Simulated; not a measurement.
# BH6SbSi: a few dozen steps of dynamics

Aim: follow BH6SbSi for 50 steps with a Nosé-Hoover thermostat (1500 K) and see how far bonds stretch and how energy moves between motion and potential.

Program: an electronic-structure code, Gaussian basis. Level of theory: revPBE/def2-SVP with D3(BJ) dispersion. These are calculated values, not measurements.

### Step 1. Structure used throughout

The structure was relaxed beforehand with PBE0-D4 in a triple-zeta def2 set. Sb takes the def2 core potential; no spin-orbit term is included.

9 atoms, charge 0, spin multiplicity 1.

Atoms are counted from 1 here; the program's logs count them from 0.

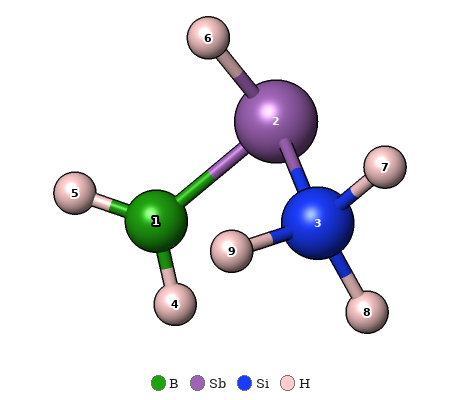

The geometry (boron green, antimony purple, silicon blue, hydrogen pink); atoms are numbered from 1 in the order of the file.

As a file:

```xyz
9

B    -1.2558    1.0284   -0.9202
Sb    0.9381    0.8971   -0.8491
Si    0.7522   -1.1987    0.6161
H    -1.8619    0.1137   -1.3925
H    -1.8357    2.0075   -0.5636
H     1.1570    1.9861    0.4442
H     2.0821   -1.4881    1.2124
H     0.3558   -2.3182   -0.2763
H    -0.2432   -1.0740    1.7119
```

### Step 2. The run

in.yaml

```yaml
crystal:
  periodic: [false, false, false]
  atoms:
    - {symbol: B, position_ang: [-1.255835, 1.028378, -0.920247]}
    - {symbol: Sb, position_ang: [0.938105, 0.897076, -0.849138]}
    - {symbol: Si, position_ang: [0.752223, -1.198742, 0.616092]}
    - {symbol: H, position_ang: [-1.861892, 0.113749, -1.392548]}
    - {symbol: H, position_ang: [-1.835740, 2.007511, -0.563607]}
    - {symbol: H, position_ang: [1.156982, 1.986095, 0.444221]}
    - {symbol: H, position_ang: [2.082050, -1.488085, 1.212424]}
    - {symbol: H, position_ang: [0.355774, -2.318230, -0.276327]}
    - {symbol: H, position_ang: [-0.243168, -1.073952, 1.711929]}
basis:
  gaussian: {orbitals: def2-SVP}
hamiltonian: {xc: {name: revPBE}, dispersion: d3bj}
md: {timestep: 1 fs, n_steps: 50, ensemble: nvt_nose_hoover, temperature: 1500, initial_velocities: maxwell_boltzmann, seed: 79}
```

Started as:

```
$ dft run in.yaml --threads 2 --pin off --events-out ev --progress --plain --max-ram 4352MiB
```

Standard output, shortened:

```text
Functional definition: revPBE
  name "revPBE"
  cite "Zhang & Yang, Phys. Rev. Lett. 80, 890 (1998) doi:10.1103/PhysRevLett.80.890"
  cite "Perdew, Burke & Ernzerhof, Phys. Rev. Lett. 77, 3865 (1996) doi:10.1103/PhysRevLett.77.3865"
[...]
1014 factors; their error is unknown
[...]
mean field -15184.45545344 eV, -558.0184455203 hartree, gradient 5.0e-5 eV, S^2 0.000000; 0 other end points of the search recorded, 0 dependent functions left out
[...]
reference -15184.45549966 eV, -558.0184472190 hartree; 24, 24 occupied and 64, 64 virtual orbitals, 1014 factors
md step     0: t =     0.00 fs  T =  1500.0 K  F+E_penalty+E_count = -15184.93124456 eV  E_kin = 1.357230 eV  conserved = -15183.57401457 eV  (25 SCF iters)
[...]
md step    12: t =    12.00 fs  T =   374.5 K  F+E_penalty+E_count = -15183.89226187 eV  E_kin = 0.338815 eV  conserved = -15183.55598374 eV  (28 SCF iters, 3 dispersion substeps)
[...]
md step    24: t =    24.00 fs  T =   717.0 K  F+E_penalty+E_count = -15184.20059350 eV  E_kin = 0.648742 eV  conserved = -15183.56557067 eV  (29 SCF iters, 3 dispersion substeps)
[...]
md step    36: t =    36.00 fs  T =   759.8 K  F+E_penalty+E_count = -15184.21526318 eV  E_kin = 0.687458 eV  conserved = -15183.56236882 eV  (29 SCF iters, 5 dispersion substeps)
[...]
md step    48: t =    48.00 fs  T =  1059.9 K  F+E_penalty+E_count = -15184.45070447 eV  E_kin = 0.958986 eV  conserved = -15183.56918590 eV  (29 SCF iters, 5 dispersion substeps)
[...]
md step    49: t =    49.00 fs  T =   997.3 K  F+E_penalty+E_count = -15184.39011666 eV  E_kin = 0.902354 eV  conserved = -15183.56991535 eV  (29 SCF iters, 5 dispersion substeps)
[...]
md step    50: t =    50.00 fs  T =   844.8 K  F+E_penalty+E_count = -15184.24104519 eV  E_kin = 0.764372 eV  conserved = -15183.56309034 eV  (27 SCF iters, 5 dispersion substeps)
Total energy: -15184.24109221 eV, -558.0105678905 hartree
Atom 0 at    -1.213789     1.026768    -0.890419 Å, force    -0.563773    -0.042041    -1.232959 eV/Å
Atom 1 at     0.935800     0.923555    -0.875790 Å, force     0.707492     0.510105     2.088198 eV/Å
Atom 2 at     0.744685    -1.310488     0.729925 Å, force    -2.419630     0.220496    -2.477668 eV/Å
Atom 3 at    -1.787083     0.376868    -1.740634 Å, force    -0.067890    -0.507787     0.175539 eV/Å
Atom 4 at    -1.861541     1.926293    -0.481459 Å, force    -0.329041     0.554540     0.724195 eV/Å
Atom 5 at     1.040865     2.185201     0.577471 Å, force     0.089506    -1.099281    -1.149835 eV/Å
Atom 6 at     2.054141    -1.499771     1.114373 Å, force     2.550617    -0.283857     1.272469 eV/Å
Atom 7 at     0.576892    -2.392156    -0.391250 Å, force    -0.203763     0.526397     0.690118 eV/Å
Atom 8 at    -0.331736    -1.437118     1.785419 Å, force     0.236482     0.121430    -0.090057 eV/Å
Dipole moment:     0.068861    -0.143918     0.063448 e Å
```

It took 70 s on 2 threads of Arm Neoverse V1, shared host.

### Step 3. The trajectory

Every 4 steps, with energies from the start:

| time (fs) | T (K) | potential (meV) | conserved (meV) | B1–Sb2 (Å) |
| --- | --- | --- | --- | --- |
| 0.0 | 1500 | 0.0 | 0.00 | 2.199 |
| 4.0 | 949 | 514.8 | 15.99 | 2.287 |
| 8.0 | 947 | 508.6 | 7.13 | 2.376 |
| 12.0 | 374 | 1039.0 | 18.03 | 2.449 |
| 16.0 | 767 | 671.3 | 3.22 | 2.488 |
| 20.0 | 517 | 912.2 | 14.37 | 2.509 |
| 24.0 | 717 | 730.7 | 8.44 | 2.521 |
| 28.0 | 491 | 945.4 | 13.34 | 2.507 |
| 32.0 | 676 | 779.3 | 8.13 | 2.473 |
| 36.0 | 760 | 716.0 | 11.65 | 2.430 |
| 40.0 | 857 | 641.7 | 12.26 | 2.365 |
| 44.0 | 844 | 667.0 | 12.86 | 2.275 |
| 48.0 | 1060 | 480.5 | 4.83 | 2.190 |

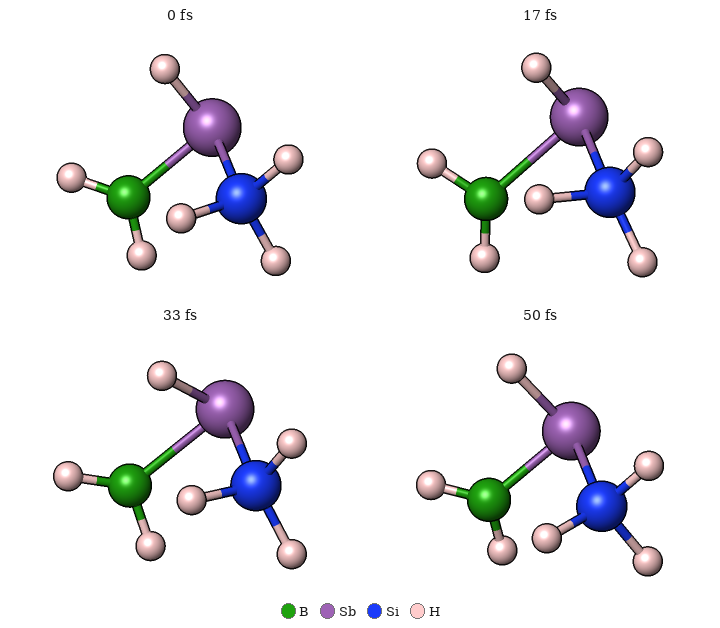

Four frames; sticks are those of the first frame.

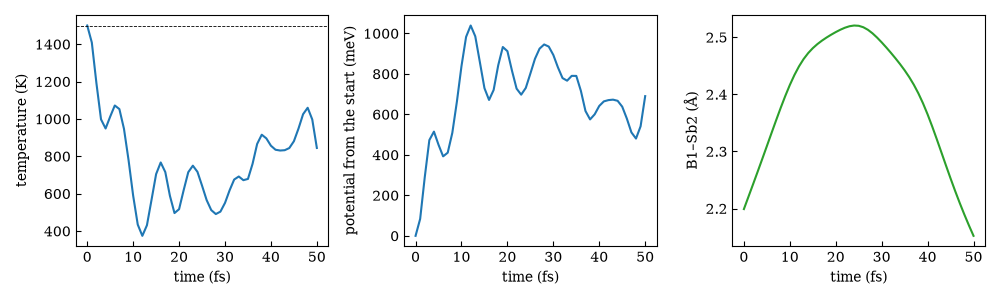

Temperature (the set value dashed), potential energy and the bond that swings most.

Positions (Å) and forces (eV/Å) at 50.0 fs:

```xyz
9

B    -1.214    1.027   -0.890   -0.564   -0.042   -1.233
Sb    0.936    0.924   -0.876    0.707    0.510    2.088
Si    0.745   -1.310    0.730   -2.420    0.220   -2.478
H    -1.787    0.377   -1.741   -0.068   -0.508    0.176
H    -1.862    1.926   -0.481   -0.329    0.555    0.724
H     1.041    2.185    0.577    0.090   -1.099   -1.150
H     2.054   -1.500    1.114    2.551   -0.284    1.272
H     0.577   -2.392   -0.391   -0.204    0.526    0.690
H    -0.332   -1.437    1.785    0.236    0.121   -0.090
```

### Step 4. Results

```
                              quantity                           value
                                length              50 steps of 1.0 fs
     temperature, first and last frame                     1500, 845 K
              temperature, second half  mean 769 K, from 491 to 1060 K
                swing of the potential                        1039 meV
largest change of the conserved energy                       18.63 meV
                       range of B1–Sb2                2.152 to 2.521 Å
```

What this shows: From 1500 K at the start the temperature swings between 374 and 1500 K: with 9 atoms it has no steady value yet; starting near a minimum, about half of the kinetic energy flows into the potential. The conserved energy moves by 18.63 meV, 1.8 % of the potential's swing, so the step is short enough for this stretch. B1–Sb2 swings most, by 0.37 Å; no bond breaks. A run of 50 fs gives no averages.
